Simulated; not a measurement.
Phonon calculation, with input and output: SnS₂

System: SnS₂ (P-3m1, 3 atoms in the cell).
Method: DFT, PBEsol, PAW with the program's default frozen-core files, scalar-relativistic; harmonic phonons by finite displacements, no spin polarisation.

The structure derives from an entry of the Crystallography Open Database. It belongs to a series of runs on one base structure; here: zone-centre phonons by PAW under 4 GPa. Figures and captions count atoms from 1; the log counts them from 0 in places.

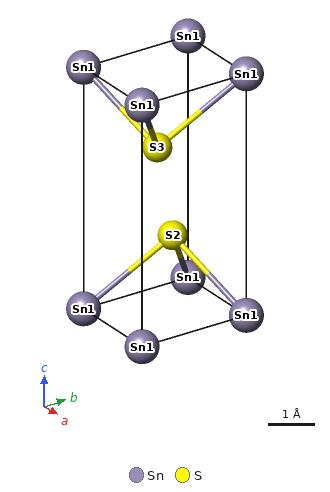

*The input geometry (ball-and-stick view of the cell of the calculation, seen slightly off an axis; atoms are numbered from 1 in the order of the input).*

Near neighbours in the crystal (not all of them lie inside the picture): Sn has 6 S at 2.55 Å; S has 3 Sn at 2.55 Å.

## Input file
```yaml
crystal:
  lattice:
    - [3.60922307445, 0.0, 0.0]
    - [-1.80461153723, 3.1256788704, 0.0]
    - [0.0, 0.0, 5.4500016702]
  atoms:
    - { symbol: Sn, position: [0.0, 0.0, 0.0] }
    - { symbol: S, position: [0.333333333333, 0.666666666667, 0.270300747433] }
    - { symbol: S, position: [0.666666666667, 0.333333333333, 0.729699252567] }
kpoints:
  mp_grid: { grid: [8, 8, 4] }
scf:
  occupations: { method: fixed }
hamiltonian:
  xc: pbesol
  pseudopotentials: { kind: paw }
phonons:
  supercell: [1, 1, 1]
```

Machine: 1 thread of AMD EPYC (Zen 5), 64 GiB of memory available, shared host.

Launch command:
```bash
dft run input.yaml --threads 1 --pin off --max-ram 3072MiB --backend cpu --events-out ev --progress --plain --runs-dir out
```

## Output
```
Engine: dft, x86_64-unknown-linux-gnu
Pseudopotentials: kind: paw
Pseudopotential: Sn, paw, valence charge 14, recommended cutoff 420 eV (normal), Sn.paw
Pseudopotential: S, paw, valence charge 6, recommended cutoff 420 eV (normal), S.paw
Functional definition: PBEsol
  exchange = pbesol_x
  correlation = pbesol_c
Crystal: 3 atoms, lattice volume = 61.483 Å³
Basis set: ecut = 420 eV, 1171 PW (Γ), exchange–correlation on 50×50×80 points (8 copies of the dense FFT grid, shifted against one another)
Bands: 17, of which v1, the nominal top of the filled ones, is band 13 counted from 1 (12 counted from 0)
Symmetry: 12 space group operations
k-points: 35 of 256
Non-local potential: Sn, projectors of the file, l = 0: 2, l = 1: 2, l = 2: 2, l = 3: 2
Non-local potential: S, projectors of the file, l = 0: 2, l = 1: 2, l = 2: 2
PAW form: soft (Blöchl's): semilocal exchange-correlation on the pseudo side does not see the compensation charge
PAW frozen core: Sn, regenerated for the run's functional, and the local potential with it (the file was generated under x = pbe(κ = 0.804, μ = 0.2195149727645171), c = pbe(β = 0.06672455060314922))
PAW frozen core: S, regenerated for the run's functional, and the local potential with it (the file was generated under x = pbe(κ = 0.804, μ = 0.2195149727645171), c = pbe(β = 0.06672455060314922))
PAW one-centre angular grid: Sn, 590 points (default); XC on 64 Gauss nodes
PAW one-centre angular grid: S, 110 points (default); XC on 64 Gauss nodes
Initial density: superposition of atomic densities (neutral atoms: chi_scale 0, normalization atom), corrected by the library's trained network
Initial wavefunctions: pseudopotential atomic-orbital guess
Functional: x = pbesol(κ = 0.804, μ = 0.12345679012345678), c = pbesol(β = 0.046)
SCF iter   1: F=—  HF=-7720.762150 eV  |F-HF|=—  |Δ(HF+E_count)|=         —  Δρ=4.92e-3  dr2=2.39e-2  ethr=1.77e-3  ⟨swp⟩=5.0  Hψ=2791  notcnv=0  defer=64
preconditioner: auto → Resta (q_TF=auto, 2.364 Å⁻¹)  ε∞=3.2  [insulator: Δε(μ)=0.948 eV  Ē_g=16.122 eV  n_scr=22 (ndim 8)  ℏωp=24.1 eV  f_vac=0.007  ε∞_Penn≈3.2]
SCF iter   2: F=—  HF=-7720.754338 eV  |F-HF|=—  |Δ(HF+E_count)|=   7.81e-3  Δρ=2.05e-3  dr2=2.69e-3  ethr=9.21e-5  ⟨swp⟩=2.5  Hψ=1070  notcnv=0  defer=70
SCF iter   3: F=—  HF=-7720.753638 eV  |F-HF|=—  |Δ(HF+E_count)|=   6.99e-4  Δρ=5.07e-4  dr2=1.28e-4  ethr=1.04e-5  ⟨swp⟩=2.0  Hψ=1120  notcnv=0  defer=70
SCF iter   4: F=—  HF=-7720.753644 eV  |F-HF|=—  |Δ(HF+E_count)|=   5.20e-6  Δρ=2.27e-4  dr2=2.59e-5  ethr=4.91e-7  ⟨swp⟩=2.1  Hψ=1046  notcnv=0  defer=69
SCF iter   5: F=—  HF=-7720.753671 eV  |F-HF|=—  |Δ(HF+E_count)|=   2.75e-5  Δρ=3.33e-5  dr2=6.40e-7  ethr=9.96e-8  ⟨swp⟩=2.7  Hψ=1036  notcnv=0  defer=1
SCF iter   6: F=—  HF=-7720.753670 eV  |F-HF|=—  |Δ(HF+E_count)|=   1.08e-6  Δρ=6.78e-6  dr2=2.52e-8  ethr=2.46e-9  ⟨swp⟩=2.0  Hψ=1050  notcnv=0
SCF iter   7: F=—  HF=-7720.753670 eV  |F-HF|=—  |Δ(HF+E_count)|=   3.18e-8  Δρ=1.00e-6  dr2=6.55e-10  ethr=9.67e-11  ⟨swp⟩=2.0  Hψ=1046  notcnv=0
SCF iter   8: F=-7720.753670 eV  HF=-7720.753670 eV  |F-HF|=1.18e-11  |Δ(HF+E_count)|=   1.15e-9  Δρ=2.62e-7  dr2=6.25e-11  ethr=1.00e-12  ⟨swp⟩=7.4  Hψ=3281  notcnv=0
SCF 1 converged in 8 iterations: F = -7720.753670 eV  dr2 = 6.25e-11
  greatest PAW one-centre occupation: 0.994 electrons in one spin orbital (limit 2), on the Sn atom at site 0 (counted from 0), in its partial waves of l = 2
Symmetry: 2 space group operations
k-points: 78 of 256 (time reversal used)
Initial density: handed on by an earlier stage of this run
Initial wavefunctions: those handed on with the density
iter 1 solved again at ethr=1.00e-7 eV; its pass at ethr=3.10e-3 eV (dr2=2.61e-5 eV) is discarded
SCF iter   1: F=—  HF=-7720.753627 eV  |F-HF|=—  |Δ(HF+E_count)|=         —  Δρ=1.91e-4  dr2=1.43e-5  ethr=1.00e-7  ⟨swp⟩=2.2  Hψ=7017  notcnv=0  defer=152
preconditioner: auto → Resta (q_TF=auto, 2.364 Å⁻¹)  ε∞=3.2  [insulator: Δε(μ)=0.995 eV  Ē_g=16.137 eV  n_scr=22 (ndim 8)  ℏωp=24.1 eV  f_vac=0.005  ε∞_Penn≈3.2]
SCF iter   2: F=—  HF=-7720.753639 eV  |F-HF|=—  |Δ(HF+E_count)|=   1.14e-5  Δρ=8.21e-5  dr2=2.58e-6  ethr=5.48e-8  ⟨swp⟩=2.0  Hψ=1713  notcnv=0  defer=83
SCF iter   3: F=—  HF=-7720.753637 eV  |F-HF|=—  |Δ(HF+E_count)|=   1.64e-6  Δρ=1.85e-5  dr2=2.31e-7  ethr=9.92e-9  ⟨swp⟩=2.5  Hψ=2240  notcnv=0  defer=33
SCF iter   4: F=—  HF=-7720.753637 eV  |F-HF|=—  |Δ(HF+E_count)|=   3.08e-8  Δρ=3.48e-6  dr2=9.40e-9  ethr=8.90e-10  ⟨swp⟩=2.5  Hψ=2109  notcnv=0  defer=33
SCF iter   5: F=—  HF=-7720.753637 eV  |F-HF|=—  |Δ(HF+E_count)|=  2.14e-10  Δρ=1.17e-6  dr2=9.90e-10  ethr=3.62e-11  ⟨swp⟩=2.7  Hψ=2255  notcnv=0  defer=33
SCF iter   6: F=—  HF=-7720.753637 eV  |F-HF|=—  |Δ(HF+E_count)|=  2.81e-10  Δρ=3.44e-7  dr2=8.60e-11  ethr=3.81e-12  ⟨swp⟩=3.0  Hψ=2379  notcnv=0  defer=33
SCF iter   7: F=-7720.753637 eV  HF=-7720.753637 eV  |F-HF|=2.73e-12  |Δ(HF+E_count)|=  4.46e-11  Δρ=7.71e-8  dr2=4.79e-12  ethr=1.00e-12  ⟨swp⟩=5.0  Hψ=6453  notcnv=0
SCF 2 converged in 7 iterations: F = -7720.753637 eV  dr2 = 4.79e-12
iter 1 solved again at ethr=3.03e-8 eV; its pass at ethr=3.10e-3 eV (dr2=7.88e-6 eV) is discarded
SCF iter   1: F=—  HF=-7720.753638 eV  |F-HF|=—  |Δ(HF+E_count)|=         —  Δρ=1.15e-4  dr2=8.61e-6  ethr=3.03e-8  ⟨swp⟩=3.1  Hψ=6719  notcnv=0  defer=154
preconditioner: auto → Resta (q_TF=auto, 2.364 Å⁻¹)  ε∞=3.2  [insulator: Δε(μ)=0.994 eV  Ē_g=16.135 eV  n_scr=22 (ndim 8)  ℏωp=24.1 eV  f_vac=0.005  ε∞_Penn≈3.2]
SCF iter   2: F=—  HF=-7720.753652 eV  |F-HF|=—  |Δ(HF+E_count)|=   1.39e-5  Δρ=5.86e-5  dr2=1.78e-6  ethr=3.03e-8  ⟨swp⟩=1.8  Hψ=1497  notcnv=0  defer=76
SCF iter   3: F=—  HF=-7720.753651 eV  |F-HF|=—  |Δ(HF+E_count)|=   6.49e-7  Δρ=1.28e-5  dr2=1.36e-7  ethr=6.84e-9  ⟨swp⟩=2.2  Hψ=1959  notcnv=0  defer=16
SCF iter   4: F=—  HF=-7720.753651 eV  |F-HF|=—  |Δ(HF+E_count)|=   2.49e-8  Δρ=3.03e-6  dr2=4.73e-9  ethr=5.21e-10  ⟨swp⟩=2.4  Hψ=1730  notcnv=0  defer=16
SCF iter   5: F=—  HF=-7720.753651 eV  |F-HF|=—  |Δ(HF+E_count)|=   1.13e-9  Δρ=6.64e-7  dr2=2.71e-10  ethr=1.82e-11  ⟨swp⟩=2.5  Hψ=2315  notcnv=0  defer=16
SCF iter   6: F=—  HF=-7720.753651 eV  |F-HF|=—  |Δ(HF+E_count)|=  1.05e-10  Δρ=1.72e-7  dr2=2.10e-11  ethr=1.04e-12  ⟨swp⟩=2.0  Hψ=2315  notcnv=0  defer=16
SCF iter   7: F=-7720.753651 eV  HF=-7720.753651 eV  |F-HF|=9.09e-13  |Δ(HF+E_count)|=  1.00e-11  Δρ=4.00e-8  dr2=1.24e-12  ethr=1.00e-12  ⟨swp⟩=6.0  Hψ=5703  notcnv=0
SCF 3 converged in 7 iterations: F = -7720.753651 eV  dr2 = 1.24e-12
iter 1 solved again at ethr=3.56e-12 eV; its pass at ethr=3.10e-3 eV (dr2=9.26e-10 eV) is discarded
SCF iter   1: F=—  HF=-7720.753632 eV  |F-HF|=—  |Δ(HF+E_count)|=         —  Δρ=1.40e-6  dr2=8.47e-10  ethr=3.56e-12  ⟨swp⟩=3.3  Hψ=7004  notcnv=0  defer=83
preconditioner: auto → Resta (q_TF=auto, 2.364 Å⁻¹)  ε∞=3.2  [insulator: Δε(μ)=0.997 eV  Ē_g=16.139 eV  n_scr=22 (ndim 8)  ℏωp=24.1 eV  f_vac=0.005  ε∞_Penn≈3.2]
SCF iter   2: F=—  HF=-7720.753647 eV  |F-HF|=—  |Δ(HF+E_count)|=   1.51e-5  Δρ=6.93e-7  dr2=1.75e-10  ethr=3.26e-12  ⟨swp⟩=2.0  Hψ=1950  notcnv=0  defer=83
SCF iter   3: F=—  HF=-7720.753647 eV  |F-HF|=—  |Δ(HF+E_count)|=  4.82e-11  Δρ=1.99e-7  dr2=2.73e-11  ethr=1.00e-12  ⟨swp⟩=2.5  Hψ=1812  notcnv=0  defer=83
SCF iter   4: F=-7720.753647 eV  HF=-7720.753647 eV  |F-HF|=6.37e-12  |Δ(HF+E_count)|=  2.27e-11  Δρ=6.07e-8  dr2=2.92e-12  ethr=1.00e-12  ⟨swp⟩=6.0  Hψ=5631  notcnv=0
SCF 4 converged in 4 iterations: F = -7720.753647 eV  dr2 = 2.92e-12
SCF converged after 8 iterations
Free energy (F): -7720.753670 eV
Harris-Foulkes:  -7720.753670 eV  (|F-HF|=1.18e-11)
Internal energy: -7720.753670 eV  (E = F + TS)
E sigma→0 (E₀):  -7720.753670 eV
Fermi energy:    8.285772 eV
--- Per-component energies (eV) ---
  E_band       = -86.462594
  E_kinetic    = 402.776937
  E_local      = -1358.267692  (includes V_loc(G=0)·N_el)
  E_nonlocal   = 29.359779
  E_hartree    = 742.384063
  E_xc         = -570.576287
  E_vxc        = -271.004884  (∫ρ·V_xc dr)
  E_paw        = -5239.561186  (= ΣΔE_a)
  E_vpaw       = -374.094822  (= ΣTr[D̂ρ^β])
  E_aug_tail   = 0.000003  (compensation charges beyond the density's cutoff)
  E_ewald      = -1727.278026
  E_core_change = 0.408738  (= ΣΔE_core)
  E_smearing   = -0.000000  (= −TS)
  E_closure    = -0.000000  (closes the sum)
  Σ components = -7720.753670   (vs F -7720.753670, Δ=0.00e0)
--- Forces (eV/Å), atoms counted from 1 ---
  atom   1  Sn     0.00000000     0.00000000     0.00000000
  atom   2  S      0.00000000    -0.00000000     0.00121047
  atom   3  S     -0.00000000     0.00000000    -0.00121047
  max |Σ_I F_I| component: 5.55e-17 eV/Å
--- Band table (eV; the first three rows and the last of 35) ---
  k-point 0: bands = ["-13.0492", "-13.0492", "-12.9986", "-12.9670", "-12.9670", "-6.3444", "-3.8722", "1.6287", "7.2194", "7.2194", "7.3426", "7.3426", "8.2858", "9.8101", "11.3514", "13.3700", "13.3700"]
  k-point 1: bands = ["-13.0492", "-13.0492", "-12.9982", "-12.9670", "-12.9670", "-6.1790", "-4.2692", "2.3935", "6.8752", "7.0697", "7.0697", "7.5540", "7.5540", "10.7452", "11.4632", "13.0784", "13.0784"]
  k-point 2: bands = ["-13.0492", "-13.0492", "-12.9979", "-12.9671", "-12.9671", "-5.9406", "-4.7072", "3.5435", "5.4421", "7.0015", "7.0015", "7.6871", "7.6871", "11.3597", "11.5259", "12.8191", "12.8191"]
  k-point 34: bands = ["-13.0984", "-13.0537", "-12.9835", "-12.9541", "-12.9364", "-3.7068", "-3.5108", "0.6292", "3.0516", "3.4939", "4.2144", "7.7136", "7.7712", "11.0012", "12.8972", "13.2101", "14.5716"]
--- Phonons: 3 displaced members + reference (amplitude 0.0025 Å, Σ member SCF iterations 18) ---
  symmetry images taken by strict's conditions (phonons.symmetry_images: auto; settled by no image being taken that strict refuses)
  ASR residual: 5.696e-4 → 0.000e0 eV/Å²; symmetrization residual: 3.080e-4 eV/Å²
  largest component of a force at the reference: 1.2e-3 eV/Å
  ASR residual per site (eV/Å²): 5.70e-4 2.24e-4 2.24e-4
  Γ frequencies (cm⁻¹): 0.00 0.00 0.00 214.40 214.40 230.43 230.43 318.58 340.70
  density of states and harmonic sums: on the 20×20×12 q-mesh, interpolated from the force constants of a 1×1×1 supercell (no non-analytic term)
  largest difference from the sums on the solved wave vectors: F 4.99e-1 eV, S 7.58e-4 and C_V 2.58e-4 eV/K
  zero-point energy: 0.112623 eV/cell   skipped modes (ω ≤ 0): 3   left out of the sums: 6.94e-5 of the cell's modes: C_V's classical limit lies that fraction below 3 k_B per atom; for a crystal, a wire or a layer, F and S can be off by more, and a phonons.interpolated_qmesh denser along its periods is the remedy for the sampling
```

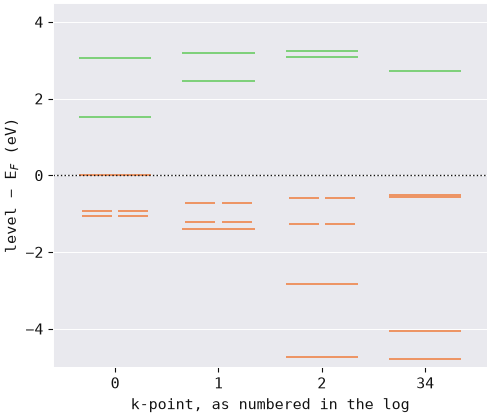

*Kohn–Sham levels near the Fermi level (dotted) at the few k-points that the log prints; levels within 0.02 eV of each other stand side by side.*

Among these points the highest filled and lowest empty levels are 1.52 eV apart; the gap on the full mesh, 1.00 eV, has an edge at a point that isn't printed.

## Key numbers

```tsv
quantity	value
outcome	converged
space group (tolerance 0.01 Å)	P-3m1 (164)
electrons treated	26
free energy	−7720.7537 eV
Fermi energy	8.286 eV
gap on the k-point mesh	1.00 eV
largest force (length of the vector)	0.001 eV/Å
wall time	6.2 s
peak memory	0.47 GiB
```
